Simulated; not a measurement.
## H_i (antibonding, by N) (−1) in a 54-atom cell of GaN (F-43m)

Wanted: the geometry of H_i (antibonding, by N) at charge −1 in GaN (F-43m), and the states that it brings. We take a cell of 54 host atoms with 1 H put in.

Main program and level: unnamed code; plane-wave PAW DFT, r2SCAN; relaxation and single points of a defect supercell at fixed charge in a uniform background.

## (1) The starting structure

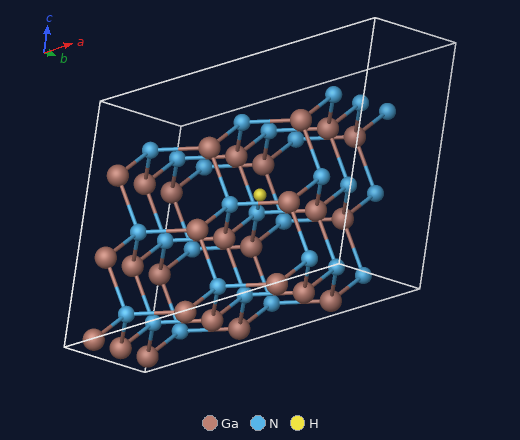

Start, viewed slightly off an axis; gallium pink, nitrogen blue, hydrogen yellow.

The cell holds 55 atoms: 27 Ga, 27 N and 1 H. Cell: a = 9.542 Å, b = 9.542 Å, c = 9.542 Å, α = 60.0°, β = 60.0°, γ = 60.0°. It derives from GaN (space group F-43m). Nearest the centre at fractional (0.461, 0.284, 0.461): H55 at 0.00 Å, N28 at 1.03 Å, Ga45 at 1.88 Å, Ga29 at 1.88 Å, Ga27 at 1.88 Å, N40 at 2.41 Å, N24 at 2.41 Å, N22 at 2.41 Å. The cell carries charge −1.

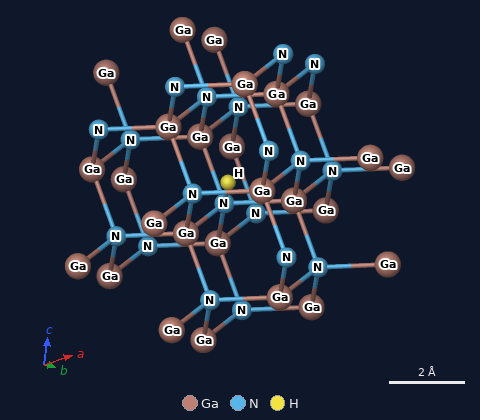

The atoms within 5 Å of the centre.

Coordinates:

```xyz
55
Lattice="0.0000 6.7472 6.7472 6.7472 0.0000 6.7472 6.7472 6.7472 0.0000" Properties=species:S:1:pos:R:3 pbc="T T T"
Ga    0.0000    0.0000    0.0000
N     1.1245    1.1245    1.1245
Ga    2.2491    2.2491    0.0000
N     3.3736    3.3736    1.1245
Ga    4.4981    4.4981    0.0000
N     5.6227    5.6227    1.1245
Ga    2.2491    0.0000    2.2491
N     3.3736    1.1245    3.3736
Ga    4.4981    2.2491    2.2491
N     5.6227    3.3736    3.3736
Ga    6.7472    4.4981    2.2491
N     7.8717    5.6227    3.3736
Ga    4.4981    0.0000    4.4981
N     5.6227    1.1245    5.6227
Ga    6.7472    2.2491    4.4981
N     7.8717    3.3736    5.6227
Ga    8.9962    4.4981    4.4981
N    10.1208    5.6227    5.6227
Ga    0.0000    2.2491    2.2491
N     1.1245    3.3736    3.3736
Ga    2.2491    4.4981    2.2491
N     3.3736    5.6227    3.3736
Ga    4.4981    6.7472    2.2491
N     5.6227    7.8717    3.3736
Ga    2.2491    2.2491    4.4981
N     3.3736    3.3736    5.6227
Ga    4.4981    4.4981    4.4981
N     5.6227    5.6227    5.6227
Ga    6.7472    6.7472    4.4981
N     7.8717    7.8717    5.6227
Ga    4.4981    2.2491    6.7472
N     5.6227    3.3736    7.8717
Ga    6.7472    4.4981    6.7472
N     7.8717    5.6227    7.8717
Ga    8.9962    6.7472    6.7472
N    10.1208    7.8717    7.8717
Ga    0.0000    4.4981    4.4981
N     1.1245    5.6227    5.6227
Ga    2.2491    6.7472    4.4981
N     3.3736    7.8717    5.6227
Ga    4.4981    8.9962    4.4981
N     5.6227   10.1208    5.6227
Ga    2.2491    4.4981    6.7472
N     3.3736    5.6227    7.8717
Ga    4.4981    6.7472    6.7472
N     5.6227    7.8717    7.8717
Ga    6.7472    8.9962    6.7472
N     7.8717   10.1208    7.8717
Ga    4.4981    4.4981    8.9962
N     5.6227    5.6227   10.1208
Ga    6.7472    6.7472    8.9962
N     7.8717    7.8717   10.1208
Ga    8.9962    8.9962    8.9962
N    10.1208   10.1208   10.1208
H     5.0280    6.2173    5.0280
```

Screening for the image-charge correction: ε∞ = 6.01, ε0 = 10.56, computed on the host (DFPT, PBEsol, on the r2SCAN cell), and a cell off the functional's own equilibrium shifts the ionic part.

The cell's shortest repeat is 9.5 Å.

## (2) Geometry, r2SCAN

Each atom starts 0.05 Å or so off its site in a random direction: a symmetric start keeps its symmetry, and would miss off-centre moves and Jahn–Teller distortions. Forces are taken on a 2×2×2 shifted mesh. The cell holds 1 electron more than the neutral one, with a uniform background that keeps it neutral on the whole.

qm1.relax/input.yaml reads:

```yaml
crystal:
  lattice:
    - [0.0, 6.7471812, 6.7471812]
    - [6.7471812, 0.0, 6.7471812]
    - [6.7471812, 6.7471812, 0.0]
  atoms:
    - { symbol: Ga, position: [0.0, 0.0, 0.0] }
    - { symbol: "N", position: [0.08333333, 0.08333333, 0.08333333] }
    - { symbol: Ga, position: [0.0, 0.0, 0.33333333] }
    - { symbol: "N", position: [0.08333333, 0.08333333, 0.41666667] }
    - { symbol: Ga, position: [0.0, 0.0, 0.66666667] }
    - { symbol: "N", position: [0.08333333, 0.08333333, 0.75] }
    - { symbol: Ga, position: [0.0, 0.33333333, 0.0] }
    - { symbol: "N", position: [0.08333333, 0.41666667, 0.08333333] }
    - { symbol: Ga, position: [0.0, 0.33333333, 0.33333333] }
    - { symbol: "N", position: [0.08333333, 0.41666667, 0.41666667] }
    - { symbol: Ga, position: [0.0, 0.33333333, 0.66666667] }
    - { symbol: "N", position: [0.08333333, 0.41666667, 0.75] }
    - { symbol: Ga, position: [0.0, 0.66666667, 0.0] }
    - { symbol: "N", position: [0.08333333, 0.75, 0.08333333] }
    - { symbol: Ga, position: [0.0, 0.66666667, 0.33333333] }
    - { symbol: "N", position: [0.08333333, 0.75, 0.41666667] }
    - { symbol: Ga, position: [0.0, 0.66666667, 0.66666667] }
    - { symbol: "N", position: [0.08333333, 0.75, 0.75] }
    - { symbol: Ga, position: [0.33333333, 0.0, 0.0] }
    - { symbol: "N", position: [0.41666667, 0.08333333, 0.08333333] }
    - { symbol: Ga, position: [0.33333333, 0.0, 0.33333333] }
    - { symbol: "N", position: [0.41666667, 0.08333333, 0.41666667] }
    - { symbol: Ga, position: [0.33333333, 0.0, 0.66666667] }
    - { symbol: "N", position: [0.41666667, 0.08333333, 0.75] }
    - { symbol: Ga, position: [0.33333333, 0.33333333, 0.0] }
    - { symbol: "N", position: [0.41666667, 0.41666667, 0.08333333] }
    - { symbol: Ga, position: [0.33333333, 0.33333333, 0.33333333] }
    - { symbol: "N", position: [0.41666667, 0.41666667, 0.41666667] }
    - { symbol: Ga, position: [0.33333333, 0.33333333, 0.66666667] }
    - { symbol: "N", position: [0.41666667, 0.41666667, 0.75] }
    - { symbol: Ga, position: [0.33333333, 0.66666667, 0.0] }
    - { symbol: "N", position: [0.41666667, 0.75, 0.08333333] }
    - { symbol: Ga, position: [0.33333333, 0.66666667, 0.33333333] }
    - { symbol: "N", position: [0.41666667, 0.75, 0.41666667] }
    - { symbol: Ga, position: [0.33333333, 0.66666667, 0.66666667] }
    - { symbol: "N", position: [0.41666667, 0.75, 0.75] }
    - { symbol: Ga, position: [0.66666667, 0.0, 0.0] }
    - { symbol: "N", position: [0.75, 0.08333333, 0.08333333] }
    - { symbol: Ga, position: [0.66666667, 0.0, 0.33333333] }
    - { symbol: "N", position: [0.75, 0.08333333, 0.41666667] }
    - { symbol: Ga, position: [0.66666667, 0.0, 0.66666667] }
    - { symbol: "N", position: [0.75, 0.08333333, 0.75] }
    - { symbol: Ga, position: [0.66666667, 0.33333333, 0.0] }
    - { symbol: "N", position: [0.75, 0.41666667, 0.08333333] }
    - { symbol: Ga, position: [0.66666667, 0.33333333, 0.33333333] }
    - { symbol: "N", position: [0.75, 0.41666667, 0.41666667] }
    - { symbol: Ga, position: [0.66666667, 0.33333333, 0.66666667] }
    - { symbol: "N", position: [0.75, 0.41666667, 0.75] }
    - { symbol: Ga, position: [0.66666667, 0.66666667, 0.0] }
    - { symbol: "N", position: [0.75, 0.75, 0.08333333] }
    - { symbol: Ga, position: [0.66666667, 0.66666667, 0.33333333] }
    - { symbol: "N", position: [0.75, 0.75, 0.41666667] }
    - { symbol: Ga, position: [0.66666667, 0.66666667, 0.66666667] }
    - { symbol: "N", position: [0.75, 0.75, 0.75] }
    - { symbol: H, position: [0.460735, 0.284462, 0.460735] }
  host:
    repeats: [3, 3, 3]
    atoms:
      - { symbol: Ga, position: [0.0, 0.0, 0.0] }
      - { symbol: "N", position: [0.25, 0.25, 0.25] }
total_charge: -1
basis:
  ecutwfc: 500
  xc_grid: 2
hamiltonian:
  xc: r2scan
kpoints:
  mp_grid: { grid: [2, 2, 2], shift: [0.5, 0.5, 0.5] }
scf:
  occupations: { method: fixed }
  max_iter: 80
output:
  forces: true
  charged_corrections:
    epsilon: 6.01
    static_epsilon: 10.56
    defect_position: [0.460735, 0.284462, 0.460735]
relax:
  f_tol: 0.02
  max_steps: 80
  random_displacement: { amplitude: 0.05, seed: 86 }
checkpoint:
  write: "../qm1.relax.run"
  compress: false
  write_wavefunctions: true
  write_every: 100000
```

Run with:

```
$ dft run input.yaml --threads 4 --pin off --max-ram 7536MiB --backend cpu --events-out ev --progress --plain --runs-dir out
```

Numbers of over 12 decimals in the logs are rounded to 6 here.

Output:

```text
[... repeated set-up lines and file paths are left out, and long positions are rounded to six places ...]
Engine: dft, aarch64-unknown-linux-gnu
Pseudopotentials: kind: paw
Pseudopotential: Ga, paw, valence charge 13, recommended cutoff 500 eV (meta_gga), Ga.paw
Pseudopotential: N, paw, valence charge 5, recommended cutoff 500 eV (meta_gga), N.paw
Pseudopotential: H, paw, valence charge 1, recommended cutoff 500 eV (meta_gga), H.paw
Functional definition: r2SCAN
  parameter k0 = 0.174
  parameter k1 = 0.065
  parameter a1 = 4.9479
  exchange = r2scan_x(k0 = k0, k1 = k1, a1 = a1)
  correlation = r2scan_c
Crystal: 55 atoms, lattice volume = 614.323 Å³
Basis set: ecut = 500 eV, 15593 PW (Γ), exchange–correlation on 144×144×144 points (8 copies of the dense FFT grid, shifted against one another)
Bands: 299, of which v1, the nominal top of the filled ones, is band 244 counted from 1 (243 counted from 0)
Symmetry: 1 space group operations
k-points: 4 of 8 (time reversal used)
Non-local potential: Ga, projectors of the file, l = 0: 2, l = 1: 2, l = 2: 3, l = 3: 1
Non-local potential: N, projectors of the file, l = 0: 2, l = 1: 2, l = 2: 1
Non-local potential: H, projectors of the file, l = 0: 2, l = 1: 1
PAW form: soft (Blöchl's): semilocal exchange-correlation on the pseudo side does not see the compensation charge
PAW frozen core: Ga, regenerated for the run's functional (the file was generated under x = pbe(κ = 0.804, μ = 0.219515), c = pbe(β = 0.066725))
PAW frozen core: N, regenerated for the run's functional (the file was generated under x = pbe(κ = 0.804, μ = 0.219515), c = pbe(β = 0.066725))
PAW one-centre angular grid: Ga, 590 points (default); XC on 160 Gauss nodes
PAW one-centre angular grid: N, 302 points (default); XC on 160 Gauss nodes
PAW one-centre angular grid: H, 302 points (default); XC on 160 Gauss nodes
Initial density: superposition of atomic densities (neutral atoms scaled as one to the charged cell's electrons: chi_scale 0, normalization atom), corrected by the library's trained network
Initial wavefunctions: pseudopotential atomic-orbital guess
Functional: x = r2scan, c = r2scan; τ floored in thin density (d = 2e-4 eV/Å³)
SCF iter   1: F=—  HF=-112758.632077 eV  |F-HF|=—  |Δ(HF+E_count)|=         —  Δρ=5.74e-3  dr2=1.46e-1  dr2_τ=2.69e0  ethr=1.77e-3  ⟨swp⟩=4.2  Hψ=4119  notcnv=0  defer=211
preconditioner: auto → Resta (q_TF=auto, 2.626 Å⁻¹)  ε∞=4.6  [insulator: Δε(μ)=0.352 eV  Ē_g=17.468 eV  n_scr=168 (ndim 8)  ℏωp=33.1 eV  f_vac=0.001  ε∞_Penn≈4.6]
SCF iter   2: F=—  HF=-112759.611422 eV  |F-HF|=—  |Δ(HF+E_count)|=   9.79e-1  Δρ=4.63e-3  dr2=1.23e-1  dr2_τ=2.86e-3  ethr=2.99e-5  ⟨swp⟩=3.0  Hψ=2298  notcnv=0  defer=212
SCF iter   3: F=—  HF=-112759.624141 eV  |F-HF|=—  |Δ(HF+E_count)|=   1.27e-2  Δρ=2.64e-3  dr2=2.26e-2  dr2_τ=1.14e-3  ethr=2.52e-5  ⟨swp⟩=2.0  Hψ=1838  notcnv=0  defer=212
SCF iter   4: F=—  HF=-112759.637079 eV  |F-HF|=—  |Δ(HF+E_count)|=   1.29e-2  Δρ=4.70e-4  dr2=6.85e-4  dr2_τ=1.76e-4  ethr=4.64e-6  ⟨swp⟩=2.0  Hψ=1984  notcnv=0  defer=212
SCF iter   5: F=—  HF=-112759.637160 eV  |F-HF|=—  |Δ(HF+E_count)|=   8.09e-5  Δρ=1.73e-4  dr2=1.75e-4  dr2_τ=2.36e-5  ethr=1.40e-7  ⟨swp⟩=2.0  Hψ=2172  notcnv=0  defer=212
SCF iter   6: F=—  HF=-112759.637157 eV  |F-HF|=—  |Δ(HF+E_count)|=   3.47e-6  Δρ=6.73e-5  dr2=3.32e-5  dr2_τ=4.00e-6  ethr=3.59e-8  ⟨swp⟩=2.0  Hψ=1976  notcnv=0  defer=212
SCF iter   7: F=-112759.637154 eV  HF=-112759.637154 eV  |F-HF|=1.48e-7  |Δ(HF+E_count)|=   2.27e-6  Δρ=1.56e-5  dr2=1.85e-6  dr2_τ=6.18e-8  ethr=2.05e-9  ⟨swp⟩=4.0  Hψ=4032  notcnv=0
SCF 1 converged in 7 iterations: F = -112759.637154 eV  dr2 = 1.85e-6
  greatest PAW one-centre occupation: 0.995 electrons in one spin orbital (limit 2), on the Ga atom at site 26 (counted from 0), in its partial waves of l = 2
relax step   1: F+E_penalty+E_count = -112759.63715423 eV  Δ(F+E_penalty+E_count) = +0.000e0 eV  max|allowed force component| = 3.515e0 eV/Å  Δτ_max = 0.0000 Å  (7 SCF iters, dr2 threshold 1.00e-5 eV, accepted)
[... the SCF cycles and remarks between the steps are left out from here to the last step ...]
relax step   2: F+E_penalty+E_count = -112761.11113444 eV  Δ(F+E_penalty+E_count) = -1.474e0 eV  max|allowed force component| = 1.577e0 eV/Å  Δτ_max = 0.1064 Å  (6 SCF iters, dr2 threshold 1.00e-4 eV, accepted)
relax step   3: F+E_penalty+E_count = -112761.23452022 eV  Δ(F+E_penalty+E_count) = -1.234e-1 eV  max|allowed force component| = 3.656e0 eV/Å  Δτ_max = 0.1012 Å  (6 SCF iters, dr2 threshold 1.00e-4 eV, accepted)
relax step   4: F+E_penalty+E_count = -112761.59179202 eV  Δ(F+E_penalty+E_count) = -3.573e-1 eV  max|allowed force component| = 2.756e-1 eV/Å  Δτ_max = 0.1292 Å  (5 SCF iters, dr2 threshold 1.00e-4 eV, accepted)
relax step   5: F+E_penalty+E_count = -112761.61566118 eV  Δ(F+E_penalty+E_count) = -2.387e-2 eV  max|allowed force component| = 1.028e-1 eV/Å  Δτ_max = 0.0426 Å  (6 SCF iters, dr2 threshold 4.75e-6 eV, accepted)
relax step   6: F+E_penalty+E_count = -112761.63042121 eV  Δ(F+E_penalty+E_count) = -1.476e-2 eV  max|allowed force component| = 2.948e-1 eV/Å  Δτ_max = 0.0620 Å  (7 SCF iters, dr2 threshold 6.61e-7 eV, accepted)
relax step   7: F+E_penalty+E_count = -112761.70254262 eV  Δ(F+E_penalty+E_count) = -7.212e-2 eV  max|allowed force component| = 1.151e0 eV/Å  Δτ_max = 0.1969 Å  (7 SCF iters, dr2 threshold 1.21e-5 eV, accepted)
relax step   8: F+E_penalty+E_count = -112761.86442489 eV  Δ(F+E_penalty+E_count) = -1.619e-1 eV  max|allowed force component| = 1.473e0 eV/Å  Δτ_max = 0.1950 Å  (6 SCF iters, dr2 threshold 1.00e-4 eV, accepted)
relax step   9: F+E_penalty+E_count = -112762.04237910 eV  Δ(F+E_penalty+E_count) = -1.780e-1 eV  max|allowed force component| = 6.667e-1 eV/Å  Δτ_max = 0.1913 Å  (6 SCF iters, dr2 threshold 1.00e-4 eV, accepted)
relax step  10: F+E_penalty+E_count = -112762.03686627 eV  Δ(F+E_penalty+E_count) = +5.513e-3 eV  max|allowed force component| = 4.783e-1 eV/Å  Δτ_max = 0.1378 Å  (5 SCF iters, dr2 threshold 9.10e-5 eV, rejected (line search))
relax step  11: F+E_penalty+E_count = -112762.08883894 eV  Δ(F+E_penalty+E_count) = -4.646e-2 eV  max|allowed force component| = 2.566e-1 eV/Å  Δτ_max = 0.0569 Å  (8 SCF iters, accepted)
relax step  12: F+E_penalty+E_count = -112762.09529720 eV  Δ(F+E_penalty+E_count) = -6.458e-3 eV  max|allowed force component| = 4.863e-2 eV/Å  Δτ_max = 0.0136 Å  (5 SCF iters, dr2 threshold 9.76e-6 eV, accepted)
relax step  13: F+E_penalty+E_count = -112762.09570129 eV  Δ(F+E_penalty+E_count) = -4.041e-4 eV  max|allowed force component| = 3.183e-2 eV/Å  Δτ_max = 0.0072 Å  (6 SCF iters, accepted)
SCF iter   1: F=—  HF=-112762.095606 eV  |F-HF|=—  |Δ(HF+E_count)|=         —  Δρ=3.43e-4  dr2=3.76e-4  dr2_τ=9.89e-4  ethr=9.00e-7  ⟨swp⟩=4.0  Hψ=2700  notcnv=0  defer=212
SCF iter   2: F=—  HF=-112762.095986 eV  |F-HF|=—  |Δ(HF+E_count)|=   3.80e-4  Δρ=1.82e-4  dr2=7.59e-5  dr2_τ=2.49e-6  ethr=7.71e-8  ⟨swp⟩=2.0  Hψ=2280  notcnv=0  defer=206
SCF iter   3: F=—  HF=-112762.095822 eV  |F-HF|=—  |Δ(HF+E_count)|=   1.64e-4  Δρ=4.47e-5  dr2=9.76e-6  dr2_τ=8.59e-7  ethr=1.55e-8  ⟨swp⟩=2.0  Hψ=1970  notcnv=0  defer=202
SCF iter   4: F=—  HF=-112762.095824 eV  |F-HF|=—  |Δ(HF+E_count)|=   1.60e-6  Δρ=1.46e-5  dr2=1.13e-6  dr2_τ=1.97e-7  ethr=2.00e-9  ⟨swp⟩=2.0  Hψ=1970  notcnv=0  defer=202
SCF iter   5: F=—  HF=-112762.095824 eV  |F-HF|=—  |Δ(HF+E_count)|=   1.55e-8  Δρ=5.68e-6  dr2=1.62e-7  dr2_τ=1.15e-8  ethr=2.32e-10  ⟨swp⟩=2.0  Hψ=1970  notcnv=0  defer=202
SCF iter   6: F=-112762.095824 eV  HF=-112762.095824 eV  |F-HF|=1.84e-8  |Δ(HF+E_count)|=   3.57e-8  Δρ=1.91e-6  dr2=2.35e-8  dr2_τ=1.53e-9  ethr=2.05e-11  ⟨swp⟩=4.0  Hψ=4140  notcnv=0
SCF 14 converged in 6 iterations: F = -112762.095824 eV  dr2 = 2.35e-8
relax step  14: F+E_penalty+E_count = -112762.09582387 eV  Δ(F+E_penalty+E_count) = -1.226e-4 eV  max|allowed force component| = 7.838e-3 eV/Å  Δτ_max = 0.0040 Å  (6 SCF iters, accepted)
NSCF: frozen V_eff on 4 k-points
the band table was solved once a step of the walk had ended and its energy, with any forces and stress, was formed, with the checks that follow a solve (4749 applications of the Hamiltonian). They found nothing against the state; [...]
iter 1 solved again at ethr=4.82e-12 eV; its pass at ethr=3.10e-3 eV (dr2=2.35e-8 eV) is discarded
SCF iter   1: F=—  HF=-112762.095824 eV  |F-HF|=—  |Δ(HF+E_count)|=         —  Δρ=1.91e-6  dr2=2.35e-8  dr2_τ=1.53e-9  ethr=4.82e-12  ⟨swp⟩=1.0  Hψ=3320  notcnv=0
SCF iter   2: F=-112762.095824 eV  HF=-112762.095824 eV  |F-HF|=1.89e-9  |Δ(HF+E_count)|=   4.16e-9  Δρ=9.10e-7  dr2=6.12e-9  dr2_τ=3.23e-10  ethr=4.82e-12  ⟨swp⟩=4.0  Hψ=3373  notcnv=0
SCF 15 converged in 2 iterations: F = -112762.095824 eV  dr2 = 6.12e-9
NSCF: frozen V_eff on 4 k-points
the band table was solved once a step of the walk had ended and its energy, with any forces and stress, was formed, with the checks that follow a solve (3615 applications of the Hamiltonian). They found nothing against the state; [...]
SCF converged after 2 iterations
Free energy (F): -112762.095824 eV
Harris-Foulkes:  -112762.095824 eV  (|F-HF|=1.89e-9)
Internal energy: -112762.095824 eV  (E = F + TS)
E sigma→0 (E₀):  -112762.095824 eV
Fermi energy:    12.243219 eV
--- Per-component energies (eV) ---
  E_band       = -383.633197
  E_kinetic    = 6716.046903
  E_local      = -52599.855373  (includes V_loc(G=0)·N_el)
  E_nonlocal   = 12863.704406
  E_hartree    = 24265.674359
  E_xc         = -3313.613535
  E_vxc        = -3915.123541  (∫ρ·V_xc dr)
  E_paw        = -57697.480616  (= ΣΔE_a)
  E_vpaw       = -12193.992661  (= ΣTr[D̂ρ^β])
  E_aug_tail   = -0.001097  (compensation charges beyond the density's cutoff)
  E_vtau       = 214.238813  (kinetic-family band-sum trace: ∫τ·v_τ [+ j·A + Jᵃ·Aᵃ] dr)
  E_ewald      = -42978.139741
  E_core_change = -18.431130  (= ΣΔE_core)
  E_smearing   = -0.000000  (= −TS)
  E_closure    = -0.000000  (closes the sum)
  E_deformation_potential = -18.118903  (in the stress; not in F)
  Σ components = -112762.095824   (vs F -112762.095824, Δ=0.00e0)
--- Forces (eV/Å), atoms counted from 1 ---
  atom   1  Ga    -0.00117616     0.00037183    -0.00068700
  atom   2  N     -0.00107195     0.00015039     0.00006353
  [... 19 atoms left out ...]
  atom  22  N      0.00172757     0.00242181     0.00395781
  [... 1 atom left out ...]
  atom  24  N      0.00299447    -0.00140213     0.00171513
  [... 2 atoms left out ...]
  atom  27  Ga    -0.00232169    -0.00141524    -0.00320164
  atom  28  N     -0.00788061     0.00034391     0.00246406
  atom  29  Ga    -0.00055239    -0.00095143     0.00030800
  [... 9 atoms left out ...]
  atom  39  Ga     0.00177767     0.00112176    -0.00087237
  atom  40  N      0.00226953    -0.00447941    -0.00350183
  atom  41  Ga    -0.00142897     0.00150617    -0.00027412
  [... 3 atoms left out ...]
  atom  45  Ga    -0.00352240     0.00366860     0.00089272
  [... 9 atoms left out ...]
  atom  55  H     -0.00035790     0.00023345     0.00062774
  max |Σ_I F_I| component: 1.19e-3 eV/Å
--- Charged-cell corrections in eV (Makov–Payne, q = -1.000 e, ε = 10.560) ---
  F (periodic)     = -112762.095824  (uncorrected; the corrections below are reported, never added to it)
  E_corr1          = +0.231650  (monopole, q²α_M/2εL)
  F Makov-Payne    = -112761.864174  (F + E_corr1; no measured alignment; for a localised charge, not one spread in a band: unchecked)
  no potential alignment in this run, which stands beside a crystal: run the host's input off dft write-host-input, and read the two finished runs by dft place-levels (neither reads a slab, a wire or a sheet, whose cell leaves a vacuum)
--- Band table (eV) ---
  k-point 0: bands = ["-7.8725", "-7.1421", "-6.7519", "-6.6112", [... 291 left out ...] "19.0963", "19.6330", "19.6886", "19.7948"]
  k-point 1: bands = ["-7.8526", "-7.0382", "-6.8714", "-6.7211", [... 291 left out ...] "19.0896", "19.2063", "19.3406", "19.4327"]
  [... further k-points left out ...]
--- Relaxed structure (14 steps of the walk, 13 accepted, 0 SCFs on fresh bases) ---
  F+E_penalty+E_count = -112762.09582387 eV   max|allowed force component| = 7.838e-3 eV/Å
  atoms:
    - { symbol: Ga, position: [-0.001378, 0.005149, -0.001088] }
    - { symbol: N, position: [0.080684, 0.090636, 0.080979] }
    [... 19 atoms left out ...]
    - { symbol: N, position: [0.414021, 0.081902, 0.414314] }
    [... 1 atom left out ...]
    - { symbol: N, position: [0.413935, 0.081994, 0.756420] }
    [... 2 atoms left out ...]
    - { symbol: Ga, position: [0.328197, 0.337608, 0.328507] }
    - { symbol: N, position: [0.449890, 0.315315, 0.450515] }
    - { symbol: Ga, position: [0.328256, 0.337774, 0.671928] }
    [... 9 atoms left out ...]
    - { symbol: Ga, position: [0.666635, 0.001247, 0.331885] }
    - { symbol: N, position: [0.756061, 0.082174, 0.414173] }
    - { symbol: Ga, position: [0.666587, 0.001273, 0.666825] }
    [... 3 atoms left out ...]
    - { symbol: Ga, position: [0.671208, 0.338089, 0.328615] }
    [... 9 atoms left out ...]
    - { symbol: H, position: [0.493005, 0.185777, 0.493608] }
```

Elapsed: 12 min, on 4 threads of Arm Neoverse V1, shared host; peak memory 5.2 GiB; 49 min of CPU time.

[end of part 1 of 2]

[Logs are printed without paths, hosts, clocks, repeated set-up lines and the standing remarks that a program may print on its own settings, such as how far it seeks lower states.]

[Hosts, paths, dates, database ids (printed as entryN), source tags and the programs' standing remarks are cut or masked in the printed files.]

[A defect's name tells the site on which it was built; relaxed atoms can leave that site.]

[For some hosts the program warned that the k-mesh of the response run may be too coarse for force constants and the static dielectric constant; such warnings are not shown here.]
